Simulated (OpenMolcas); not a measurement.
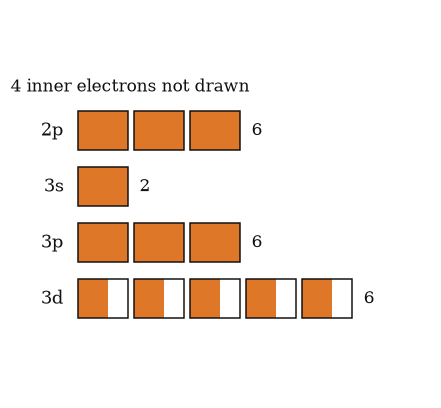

The outer shells of the leading configuration of the lowest level: a box for each of the 2l + 1 orbitals, shaded by the share of the shell that is filled, with the electron count at the right.

# Multiconfigurational calculation for Ni⁴⁺ (part 1 of 2)

Ni⁴⁺, among 4 point charges of −1 e at 1.8 Å, tetrahedron (Td), whose field is part of the energies. Computed at this level: state-averaged CASSCF, active space 6 electrons in the shell 3d, basis ANO-RCC-VTZP, DKH2 scalar Hamiltonian, spin-orbit coupling by RASSI with atomic mean-field integrals (OpenMolcas).

Input file:
```
&GATEWAY
Coord
1

Ni 0.0 0.0 0.0
Basis=ANO-RCC-VTZP
Group=NoSym
NoMove
AngMom=0.0 0.0 0.0
AMFI
XField
4 Angstrom 0
1.039230 1.039230 1.039230 -1.000000
1.039230 -1.039230 -1.039230 -1.000000
-1.039230 1.039230 -1.039230 -1.000000
-1.039230 -1.039230 1.039230 -1.000000
&SEWARD
&RASSCF
FileOrb=start.orb
Symmetry=1
Spin=5
nActEl=6 0 0
Inactive=9
Ras2=5
CIRoot=5 5 1
SDav=5
CIMx=300
Iter=120 100
PrWF=0.3
OrbListing=Nothing
MaxOrb=0
>>> COPY $Project.JobIph JOB001
&RASSCF
FileOrb=start.orb
Symmetry=1
Spin=3
nActEl=6 0 0
Inactive=9
Ras2=5
CIRoot=45 45 1
SDav=45
CIMx=300
Iter=120 100
PrWF=0.3
OrbListing=Nothing
MaxOrb=0
>>> COPY $Project.JobIph JOB002
&RASSCF
FileOrb=start.orb
Symmetry=1
Spin=1
nActEl=6 0 0
Inactive=9
Ras2=5
CIRoot=50 50 1
SDav=50
CIMx=300
Iter=120 100
PrWF=0.3
OrbListing=Nothing
MaxOrb=0
>>> COPY $Project.JobIph JOB003
&RASSI
NrOfJobIphs=3 5 45 50
1 2 3 4 5
1 2 3 4 5 6 7 8 9 10 11 12 13 14 15 16 17 18 19 20 21 22 23 24 25 26 27
28 29 30 31 32 33 34 35 36 37 38 39 40 41 42 43 44 45
1 2 3 4 5 6 7 8 9 10 11 12 13 14 15 16 17 18 19 20 21 22 23 24 25 26 27
28 29 30 31 32 33 34 35 36 37 38 39 40 41 42 43 44 45 46 47 48 49 50
IphNames
JOB001
JOB002
JOB003
EJob
SpinOrbit
DIPRint=1.0
SOCoupling=1000.0
Subsets=2
Property=9
'ANGMOM' 1 'ANGMOM' 2 'ANGMOM' 3 'MLTPL  1' 1 'MLTPL  1' 2 'MLTPL  1' 3
'AMFI' 1 'AMFI' 2 'AMFI' 3
SOProperty=3
'ANGMOM' 1 'ANGMOM' 2 'ANGMOM' 3
```

The file start.orb holds starting orbitals from an earlier step. A driver script formed the levels outside the program, from RASSI's spin-orbit matrix and the active-space energies, averaged over the components of each term or state.

Hardware: 1 thread of Arm Neoverse V1, 24 GiB of memory available, shared host.

Launched with:
```bash
OMP_NUM_THREADS=1 MOLCAS_MEM=1689 MOLCAS_PROJECT=a pymolcas a.inp > a.log  # once for each step of the input, in one work folder
```

Output (extracts):
```
--- SEWARD ---
Basis set label: NI.ANO-RCC...6S5P3D2F1G.

      Electronic valence basis set:
      ------------------
      Associated Effective Charge  28.000000 au
      Associated Actual Charge     28.000000 au
      Nuclear Model: Point charge

      Shell  nPrim  nBasis  Cartesian Spherical Contaminant
         s      21       6        X
         p      15       5        X
         d      10       3                 X
         f       6       2                 X
         g       4       1                 X
                  Relativistic Douglas-Kroll-Hess integrals:
                    - DKH order of Hamiltonian: 2
                    - DKH order of Properties : 0
                  Atomic mean-field integrals
--- RASSCF ---
Wave function specifications:
      -----------------------------

      Number of closed shell electrons          18
      Number of electrons in active shells       6
      Max number of holes in RAS1 space          0
      Max nr of electrons in RAS3 space          0
      Number of inactive orbitals                9
      Number of active orbitals                  5
      Number of secondary orbitals              45
      Spin quantum number                      2.0
      State symmetry                             1
Orbital specifications:
      -----------------------

      Symmetry species                           1
                                                 a
      Frozen orbitals                            0
      Inactive orbitals                          9
      Active orbitals                            5
      RAS1 orbitals                              0
      RAS2 orbitals                              5
      RAS3 orbitals                              0
      Secondary orbitals                        45
      Deleted orbitals                           0
      Number of basis functions                 59
      Number of CSFs                             5
      Number of root(s) required                 5
      Iter CI   SX   CI       RASSCF       Energy    max ROT     max BLB   max BLB  Level Ln srch  Step   QN
          iter iter root      energy       change     param      element    value   shift minimum  type update
 Nr of preliminary CI iterations:   1
      Total energies have been shifted. Add                -1000.00 au
        1   1   10    0  -518.81306020    0.00E+00  -2.07E-01*  13  30 1  8.52E-01*  0.00   0.00    SX    NO
        2   1   11    0  -519.67290993   -8.60E-01*  4.76E-02    9  23 1  4.10E-01*  0.00   0.00    SX    NO
        3   1   10    0  -519.74877083   -7.59E-02* -3.00E-02    7  21 1 -1.45E-01*  0.00   0.00    SX    NO
        4   1   10    0  -519.76061937   -1.18E-02*  1.76E-02    8  22 1  9.35E-02*  0.00   0.00    SX    NO
        5   1   10    0  -519.76435472   -3.74E-03*  6.55E-03    7  21 1 -5.32E-02*  0.00   0.63    QN   YES
        6   1    7    0  -519.76637606   -2.02E-03*  2.95E-04    9  23 1 -1.63E-03*  0.00   1.04    QN   YES
        7   1    5    0  -519.76637875   -2.69E-06*  5.07E-06    7  21 1  4.06E-05   0.00   1.00    QN   YES
        8   1    4    0  -519.76637876   -1.26E-09   6.97E-07    6  17 1 -6.69E-06   0.00   1.11    QN   YES
      Convergence after  8 iterations
        9   1    4    0  -519.76637876   -2.80E-11   6.97E-07    8  13 1  1.77E-07   0.00   1.11    QN   YES
      Natural orbitals and occupation numbers for root  1
      sym 1:   1.000000   1.000000   2.000000   1.000000   1.000000
      Natural orbitals and occupation numbers for root  2
      sym 1:   1.000000   1.000000   1.000000   1.000000   2.000000
      Natural orbitals and occupation numbers for root  3
      sym 1:   2.000000   1.000000   1.000000   1.000000   1.000000
::    RASSCF root number  1 Total energy:  -1519.76805864
::    RASSCF root number  2 Total energy:  -1519.76805864
::    RASSCF root number  3 Total energy:  -1519.76525883
::    RASSCF root number  4 Total energy:  -1519.76525883
::    RASSCF root number  5 Total energy:  -1519.76525883
--- RASSCF ---
Wave function specifications:
      -----------------------------

      Number of closed shell electrons          18
      Number of electrons in active shells       6
      Max number of holes in RAS1 space          0
      Max nr of electrons in RAS3 space          0
      Number of inactive orbitals                9
      Number of active orbitals                  5
      Number of secondary orbitals              45
      Spin quantum number                      1.0
      State symmetry                             1
Orbital specifications:
      -----------------------

      Symmetry species                           1
                                                 a
      Frozen orbitals                            0
      Inactive orbitals                          9
      Active orbitals                            5
      RAS1 orbitals                              0
      RAS2 orbitals                              5
      RAS3 orbitals                              0
      Secondary orbitals                        45
      Deleted orbitals                           0
      Number of basis functions                 59
      Number of CSFs                            45
      Number of root(s) required                45
      Iter CI   SX   CI       RASSCF       Energy    max ROT     max BLB   max BLB  Level Ln srch  Step   QN
          iter iter root      energy       change     param      element    value   shift minimum  type update
 Nr of preliminary CI iterations:   1
      Total energies have been shifted. Add                -1000.00 au
        1   1    9    0  -519.56256926    0.00E+00  -7.59E-03   13  30 1 -2.08E-02*  0.00   0.00    SX    NO
        2   1    9    0  -519.56310066   -5.31E-04* -2.36E-03    7  21 1 -1.52E-02*  0.00   0.00    SX    NO
        3   1    8    0  -519.56317704   -7.64E-05* -1.51E-03    7  21 1  7.07E-03*  0.00   0.00    SX    NO
        4   1    8    0  -519.56320251   -2.55E-05* -8.75E-04    7  21 1 -4.54E-03*  0.00   0.00    SX    NO
        5   1    7    0  -519.56321163   -9.12E-06* -3.29E-04    7  21 1  2.67E-03*  0.00   0.63    QN   YES
        6   1    3    0  -519.56321672   -5.09E-06*  7.02E-07   13  35 1  3.72E-06   0.00   1.00    QN   YES
        7   1    2    0  -519.56321672   -2.25E-11   7.59E-08    6  17 1  6.52E-07   0.00   1.11    QN   YES
      Convergence after  7 iterations
        8   1    2    0  -519.56321672   -6.82E-13   7.59E-08    6  17 1  1.64E-07   0.00   1.11    QN   YES
      Natural orbitals and occupation numbers for root  1
      sym 1:   0.857732   1.032040   1.532930   1.028774   1.548524
      Natural orbitals and occupation numbers for root  2
      sym 1:   1.029834   0.854829   1.546717   1.032892   1.535729
      Natural orbitals and occupation numbers for root  3
      sym 1:   1.028551   1.033023   1.533826   0.856587   1.548013
::    RASSCF root number  1 Total energy:  -1519.63540131
::    RASSCF root number  2 Total energy:  -1519.63540131
::    RASSCF root number  3 Total energy:  -1519.63540131
::    RASSCF root number  4 Total energy:  -1519.63489502
::    RASSCF root number  5 Total energy:  -1519.63489502
::    RASSCF root number  6 Total energy:  -1519.63317384
::    RASSCF root number  7 Total energy:  -1519.63317384
::    RASSCF root number  8 Total energy:  -1519.63317384
::    RASSCF root number  9 Total energy:  -1519.63255218
::    RASSCF root number 10 Total energy:  -1519.63255218
::    RASSCF root number 11 Total energy:  -1519.63255218
::    RASSCF root number 12 Total energy:  -1519.61875852
::    RASSCF root number 13 Total energy:  -1519.61875852
::    RASSCF root number 14 Total energy:  -1519.61875852
::    RASSCF root number 15 Total energy:  -1519.61501840
::    RASSCF root number 16 Total energy:  -1519.61416680
::    RASSCF root number 17 Total energy:  -1519.61416680
::    RASSCF root number 18 Total energy:  -1519.61416680
::    RASSCF root number 19 Total energy:  -1519.61292474
::    RASSCF root number 20 Total energy:  -1519.61292474
::    RASSCF root number 21 Total energy:  -1519.61292474
::    RASSCF root number 22 Total energy:  -1519.60065905
::    RASSCF root number 23 Total energy:  -1519.59972951
::    RASSCF root number 24 Total energy:  -1519.59972951
::    RASSCF root number 25 Total energy:  -1519.59972951
::    RASSCF root number 26 Total energy:  -1519.59930545
::    RASSCF root number 27 Total energy:  -1519.59930545
::    RASSCF root number 28 Total energy:  -1519.59760385
::    RASSCF root number 29 Total energy:  -1519.59760385
::    RASSCF root number 30 Total energy:  -1519.59760385
--- RASSCF ---
Wave function specifications:
      -----------------------------

      Number of closed shell electrons          18
      Number of electrons in active shells       6
      Max number of holes in RAS1 space          0
      Max nr of electrons in RAS3 space          0
      Number of inactive orbitals                9
      Number of active orbitals                  5
      Number of secondary orbitals              45
      Spin quantum number                      0.0
      State symmetry                             1
Orbital specifications:
      -----------------------

      Symmetry species                           1
                                                 a
      Frozen orbitals                            0
      Inactive orbitals                          9
      Active orbitals                            5
      RAS1 orbitals                              0
      RAS2 orbitals                              5
      RAS3 orbitals                              0
      Secondary orbitals                        45
      Deleted orbitals                           0
      Number of basis functions                 59
      Number of CSFs                            50
      Number of root(s) required                50
      Iter CI   SX   CI       RASSCF       Energy    max ROT     max BLB   max BLB  Level Ln srch  Step   QN
          iter iter root      energy       change     param      element    value   shift minimum  type update
 Nr of preliminary CI iterations:   1
      Total energies have been shifted. Add                -1000.00 au
        1   1    9    0  -519.46196035    0.00E+00  -3.65E-03   10  27 1 -1.00E-02*  0.00   0.00    SX    NO
        2   1    8    0  -519.46209427   -1.34E-04* -1.12E-03    7  21 1 -7.42E-03*  0.00   0.00    SX    NO
        3   1    8    0  -519.46211329   -1.90E-05* -7.24E-04    7  21 1  3.48E-03*  0.00   0.00    SX    NO
        4   1    7    0  -519.46211973   -6.45E-06* -4.23E-04    7  21 1 -2.24E-03*  0.00   0.00    SX    NO
        5   1    7    0  -519.46212206   -2.33E-06* -1.60E-04    7  21 1  1.33E-03*  0.00   0.62    QN   YES
        6   1    3    0  -519.46212339   -1.33E-06*  2.59E-07    6  17 1  1.50E-06   0.00   1.00    QN   YES
        7   1    2    0  -519.46212339   -2.27E-12   3.69E-08    7  21 1 -3.23E-07   0.00   2.50    QN   YES
      Convergence after  7 iterations
        8   1    2    0  -519.46212339   -3.18E-12   3.69E-08    7  24 1 -7.44E-08   0.00   2.50    QN   YES
      Natural orbitals and occupation numbers for root  1
      sym 1:   1.025042   1.021133   1.467627   0.763062   1.723138
      Natural orbitals and occupation numbers for root  2
      sym 1:   0.851691   1.723138   1.109762   0.847782   1.467627
      Natural orbitals and occupation numbers for root  3
      sym 1:   0.818836   1.760771   1.094564   0.909914   1.415915
::    RASSCF root number  1 Total energy:  -1519.56959564
::    RASSCF root number  2 Total energy:  -1519.56959564
::    RASSCF root number  3 Total energy:  -1519.56937498
::    RASSCF root number  4 Total energy:  -1519.56937498
::    RASSCF root number  5 Total energy:  -1519.56937498
::    RASSCF root number  6 Total energy:  -1519.56872369
::    RASSCF root number  7 Total energy:  -1519.56677735
::    RASSCF root number  8 Total energy:  -1519.56677735
::    RASSCF root number  9 Total energy:  -1519.56677735
::    RASSCF root number 10 Total energy:  -1519.56651273
::    RASSCF root number 11 Total energy:  -1519.56651273
::    RASSCF root number 12 Total energy:  -1519.56651273
::    RASSCF root number 13 Total energy:  -1519.56630915
::    RASSCF root number 14 Total energy:  -1519.55869317
::    RASSCF root number 15 Total energy:  -1519.55869317
::    RASSCF root number 16 Total energy:  -1519.55869317
::    RASSCF root number 17 Total energy:  -1519.55634252
::    RASSCF root number 18 Total energy:  -1519.55634252
::    RASSCF root number 19 Total energy:  -1519.55531487
::    RASSCF root number 20 Total energy:  -1519.55531487
::    RASSCF root number 21 Total energy:  -1519.55531487
::    RASSCF root number 22 Total energy:  -1519.55411777
::    RASSCF root number 23 Total energy:  -1519.52195180
::    RASSCF root number 24 Total energy:  -1519.50665497
::    RASSCF root number 25 Total energy:  -1519.50665497
::    RASSCF root number 26 Total energy:  -1519.50389981
::    RASSCF root number 27 Total energy:  -1519.50389981
::    RASSCF root number 28 Total energy:  -1519.50389981
::    RASSCF root number 29 Total energy:  -1519.46411812
::    RASSCF root number 30 Total energy:  -1519.46411812
```

(Continued in part 2.) Outcome of the run: converged.

Time and hardware: the OpenMolcas run behind this took 26 s (wall time) on one thread of Arm Neoverse V1. The machine was shared with other jobs.
